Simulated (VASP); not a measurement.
# A VASP study of EuZn2Sb2 (optB86b-vdW + U): structure first, properties next

How well does optB86b-vdW + U reproduce what experiment finds for EuZn2Sb2? The cell is relaxed first, and properties follow on it. The steps: relaxing cell and atoms (optB86b-vdW + U), density, ELF and potential (optB86b-vdW + U), bands along the symmetry lines (optB86b-vdW + U), total and projected DOS (optB86b-vdW + U) and vibrations at Γ (optB86b-vdW + U). The start is a computed cell from the Materials Project.

Main program and level: VASP 6.6.1; optB86b-vdW, DFT+U (Eu f 7 eV), spin-polarised from a ferromagnetic start (one magnetic atom a cell); plane waves and PAW (Eu, Zn, Sb), in the first sound run; inputs show where later runs differ.

The experiments to compare with:

For EuZn2Sb2, trigonal CaAl2Si2 type (flux-grown crystal, 173 K), “Properties of single crystalline AZn2Sb2 (A=Ca,Eu,Yb)” (2012, arxiv:1202.4004) gives, by single crystal x-ray diffraction: lattice constant a 4.4852 ± 0.0004 Å; lattice constant c 7.593 ± 0.001 Å.

### 1. Starting point

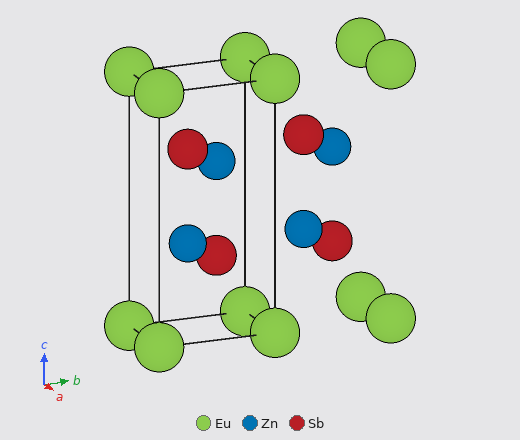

The cell as given, slightly off an axis (europium green, zinc blue, antimony red). 1×2×1 cells are drawn. Some periodic images of atoms are drawn too.

Structure file:

```cif
data_structure
_symmetry_space_group_name_H-M 'P 1'
_symmetry_Int_Tables_number 1
_cell_length_a 4.5109
_cell_length_b 4.5109
_cell_length_c 7.5225
_cell_angle_alpha 90.000
_cell_angle_beta 90.000
_cell_angle_gamma 120.000
_cell_volume 132.56
loop_
_atom_site_label
_atom_site_type_symbol
_atom_site_fract_x
_atom_site_fract_y
_atom_site_fract_z
_atom_site_occupancy
Eu1 Eu 0.00000 0.00000 0.00000 1
Zn2 Zn 0.66667 0.33333 0.36150 1
Zn3 Zn 0.33333 0.66667 0.63850 1
Sb4 Sb 0.66667 0.33333 0.73257 1
Sb5 Sb 0.33333 0.66667 0.26743 1
```

### 2. Relaxing cell and atoms (optB86b-vdW + U)

Properties are meant for the cell that this level of theory prefers, so cell and atoms are relaxed first (ISIF = 3) until forces and stress are small; EDIFFG sets the threshold. optB86b-vdW pairs nonlocal correlation with a less repulsive exchange of B86b form. LUSE_VDW switches on a nonlocal correlation term for dispersion. A Hubbard U penalises fractional filling of the localised shell, which semilocal functionals favour.

INCAR

```
SYSTEM = EuZn2Sb2
PREC = Accurate
ENCUT = 450
EDIFF = 1E-06
NELM = 150
ISMEAR = 1
SIGMA = 0.2
LREAL = .FALSE.
ALGO = Normal
GGA = MK
AGGAC = 0
LUSE_VDW = .TRUE.
PARAM1 = 0.1234
PARAM2 = 1
LASPH = .TRUE.
NBANDS = 34
ISPIN = 2
MAGMOM = 7 0 0 0 0
LDAU = .TRUE.
LDAUTYPE = 2
LDAUL = 3 -1 -1
LDAUU = 7 0 0
LDAUJ = 0 0 0
LDAUPRINT = 1
LMAXMIX = 6
AMIX = 0.2
BMIX = 1E-04
AMIX_MAG = 0.8
BMIX_MAG = 1E-04
LORBIT = 11
LWAVE = .FALSE.
LCHARG = .FALSE.
KPAR = 4
IBRION = 2
NSW = 60
ISIF = 3
EDIFFG = -0.01
```

POSCAR

```
EuZn2Sb2
1.0
    4.5108652591      0.0000000000      0.0000000000
   -2.2554326296      3.9065239075      0.0000000000
    0.0000000000      0.0000000000      7.5225461500
Eu Zn Sb
1 2 2
Direct
    0.0000000000      0.0000000000      0.0000000000
    0.6666666700      0.3333333300      0.3615029900
    0.3333333300      0.6666666700      0.6384970100
    0.6666666700      0.3333333300      0.7325743300
    0.3333333300      0.6666666700      0.2674256700
```

KPOINTS

```
Automatic mesh
0
Gamma
6 6 3
0 0 0
```

The projector-augmented-wave data sets are Eu, Zn and Sb (PBE family, release 64).

Launch:

```
mpirun -np 4 vasp_std
```

What it wrote:

```text
[banner, memory and clock lines left out]
running    4 mpi-ranks, on    1 nodes
 distrk:  each k-point on    1 cores,    4 groups
 distr:  one band on    1 cores,    1 groups

 POSCAR found type information on POSCAR EuZnSb
 POSCAR found :  3 types and       5 ions
|                                                                             |
|               ----> ADVICE to this user running VASP <----                  |
|                                                                             |
|     You have switched on vdW-DFT.                                           |
|     This routine was written and supplied by Jiri Klimes. We recommend      |
|     that you carefully read and cite the following publications:            |
|       J. Klimes, D.R. Bowler, A. Michelides                                 |
|          J. Phys.: Cond Matt. 22 022201 (2010)                              |
|       J. Klimes, D.R. Bowler, A. Michelides                                 |
|          Phys. Rev. B. 83, 195131 (2011)                                    |
|     and references therein.                                                 |
|                                                                             |

|                                                                             |
|               ----> ADVICE to this user running VASP <----                  |
|                                                                             |
|     You enforced a specific xc type in the INCAR file but a different       |
|     [... a line on the potential file left out ...]
|     I HOPE YOU KNOW WHAT YOU ARE DOING!                                     |
|                                                                             |

 LDA part: xc-table for (Slater+PW92), standard interpolation
 POSCAR, INCAR and KPOINTS ok, starting setup
 FFT: planning ... GRIDC
 FFT: planning ... GRID_SOFT
 FFT: planning ... GRID
 WAVECAR not read
 entering main loop
       N       E                     dE             d eps       ncg     rms          rms(c)
DAV:   1     0.343535065125E+03    0.34354E+03   -0.19308E+04  2956   0.430E+03
DAV:   2     0.629157096368E+02   -0.28062E+03   -0.25114E+03  2942   0.423E+02
DAV:   3     0.141181808461E+01   -0.61504E+02   -0.60253E+02  3048   0.168E+02
DAV:   4    -0.381370422177E+01   -0.52255E+01   -0.52019E+01  4024   0.433E+01
DAV:   5    -0.415987135345E+01   -0.34617E+00   -0.34563E+00  4328   0.115E+01    0.332E+01
DAV:   6    -0.983587976634E+01   -0.56760E+01   -0.37745E+00  3820   0.255E+01    0.163E+01
DAV:   7    -0.988182887068E+01   -0.45949E-01   -0.18427E+00  3758   0.267E+01    0.113E+01
DAV:   8    -0.987149797696E+01    0.10331E-01   -0.41216E-01  4040   0.117E+01    0.938E+00
DAV:   9    -0.987670244665E+01   -0.52045E-02   -0.53673E-02  4040   0.150E+00    0.613E+00
DAV:  10    -0.988304898474E+01   -0.63465E-02   -0.37332E-02  3480   0.241E+00    0.393E+00
DAV:  11    -0.988490538876E+01   -0.18564E-02   -0.10830E-02  3888   0.194E+00    0.945E-01
DAV:  12    -0.988478736737E+01    0.11802E-03   -0.30012E-03  3960   0.865E-01    0.529E-01
DAV:  13    -0.988468548078E+01    0.10189E-03   -0.57109E-04  3672   0.171E-01    0.292E-01
DAV:  14    -0.988464810945E+01    0.37371E-04   -0.27229E-04  3408   0.101E-01    0.343E-01
DAV:  15    -0.988464347735E+01    0.46321E-05   -0.95226E-05  4056   0.163E-01    0.174E-01
DAV:  16    -0.988464849226E+01   -0.50149E-05   -0.35456E-05  3632   0.855E-02    0.611E-02
DAV:  17    -0.988464767199E+01    0.82027E-06   -0.10349E-05  3296   0.407E-02    0.473E-02
DAV:  18    -0.988464762836E+01    0.43631E-07   -0.22717E-06  2304   0.135E-02
   1 F= -.98846476E+01 E0= -.98860223E+01  d E =-.988465E+01  mag=     6.9946
 curvature:   0.00 expect dE= 0.000E+00 dE for cont linesearch  0.000E+00
 trial: gam= 0.00000 g(F)=  0.889E-03 g(S)=  0.198E-02 ort = 0.000E+00 (trialstep = 0.100E+01)
 search vector abs. value=  0.287E-02
 bond charge predicted
       N       E                     dE             d eps       ncg     rms          rms(c)
DAV:   1    -0.992488847743E+01   -0.40241E-01   -0.45774E-01  3558   0.146E+01    0.581E+00
DAV:   2    -0.989704073181E+01    0.27848E-01   -0.69096E-02  3508   0.643E+00    0.209E+00
DAV:   3    -0.988899887078E+01    0.80419E-02   -0.19470E-02  3550   0.353E+00    0.132E+00
DAV:   4    -0.988738139939E+01    0.16175E-02   -0.56264E-03  3736   0.124E+00    0.713E-01
DAV:   5    -0.988711876936E+01    0.26263E-03   -0.70346E-04  3704   0.272E-01    0.476E-01
DAV:   6    -0.988648392571E+01    0.63484E-03   -0.40744E-04  3924   0.249E-01    0.564E-01
DAV:   7    -0.988608899365E+01    0.39493E-03   -0.46722E-04  4078   0.352E-01    0.187E-01
DAV:   8    -0.988603891189E+01    0.50082E-04   -0.46102E-04  4056   0.356E-01    0.305E-01
DAV:   9    -0.988605543593E+01   -0.16524E-04   -0.65077E-05  3424   0.868E-02    0.138E-01
DAV:  10    -0.988605150931E+01    0.39266E-05   -0.24064E-05  3872   0.117E-01    0.137E-01
DAV:  11    -0.988605123837E+01    0.27094E-06   -0.64140E-06  3272   0.295E-02
   2 F= -.98860512E+01 E0= -.98874272E+01  d E =-.140361E-02  mag=     6.9941
[...]
3 F= -.98860530E+01 E0= -.98874289E+01  d E =-.140540E-02  mag=     6.9941
[...]
4 F= -.98860306E+01 E0= -.98874061E+01  d E =-.138302E-02  mag=     6.9942
[...]
5 F= -.98860422E+01 E0= -.98874177E+01  d E =-.139456E-02  mag=     6.9942
[...]
6 F= -.98860467E+01 E0= -.98874223E+01  d E =-.139902E-02  mag=     6.9942
[...]
7 F= -.98863560E+01 E0= -.98877325E+01  d E =-.309341E-03  mag=     6.9941
[...]
8 F= -.98866485E+01 E0= -.98880273E+01  d E =-.601839E-03  mag=     6.9939
 curvature:  -2.26 expect dE=-0.837E-04 dE for cont linesearch -0.659E-05
 ZBRENT: extrapolating
 opt :   4.3214  next Energy=    -9.886654 (dE=-0.607E-03)
 bond charge predicted
       N       E                     dE             d eps       ncg     rms          rms(c)
DAV:   1    -0.988672256181E+01   -0.73811E-04   -0.20973E-03  3478   0.120E+00    0.264E-01
DAV:   2    -0.988669378902E+01    0.28773E-04   -0.28529E-04  3552   0.304E-01    0.894E-02
DAV:   3    -0.988667455331E+01    0.19236E-04   -0.28635E-05  3846   0.128E-01    0.689E-02
DAV:   4    -0.988666225752E+01    0.12296E-04   -0.10305E-05  3222   0.727E-02    0.452E-02
DAV:   5    -0.988665919446E+01    0.30631E-05   -0.20653E-06  1836   0.235E-02    0.401E-02
DAV:   6    -0.988665356555E+01    0.56289E-05   -0.46642E-06  2982   0.582E-02    0.184E-02
DAV:   7    -0.988665207342E+01    0.14921E-05   -0.33099E-06  2176   0.387E-02    0.133E-02
DAV:   8    -0.988665196387E+01    0.10955E-06   -0.17164E-06  1616   0.210E-02
   9 F= -.98866520E+01 E0= -.98880310E+01  d E =-.605312E-03  mag=     6.9939
 curvature:  -1.91 expect dE=-0.555E-04 dE for cont linesearch -0.104E-09
 trial: gam= 0.06503 g(F)=  0.872E-05 g(S)=  0.204E-04 ort =-0.129E-06 (trialstep = 0.165E+01)
 search vector abs. value=  0.304E-04
 reached required accuracy - stopping structural energy minimisation
```

Wall time 18 min (4 MPI ranks of AMD EPYC 7R43, shared host); peak memory 2.5 GiB.

Lines that name or quote the potential files are left out of all logs, and their timing lines are given in words.

(Continued in part 2 of 6.)

[Lines on the potential files, build, host, timing and source positions are cut from VASP's logs without a mark.]

[Logs are printed without paths, hosts, clocks, repeated set-up lines and the standing remarks that a program may print on its own settings, such as how far it seeks lower states.]

[Hosts, paths, dates, database ids (printed as entryN), source tags and the programs' standing remarks are cut or masked in the printed files.]

[A measured line is paired with the nearest computed mode of its activity, which favours agreement.]

[In band tables of VASP the shares of atoms and orbitals are scaled to a sum of 1 inside the atoms' spheres.]
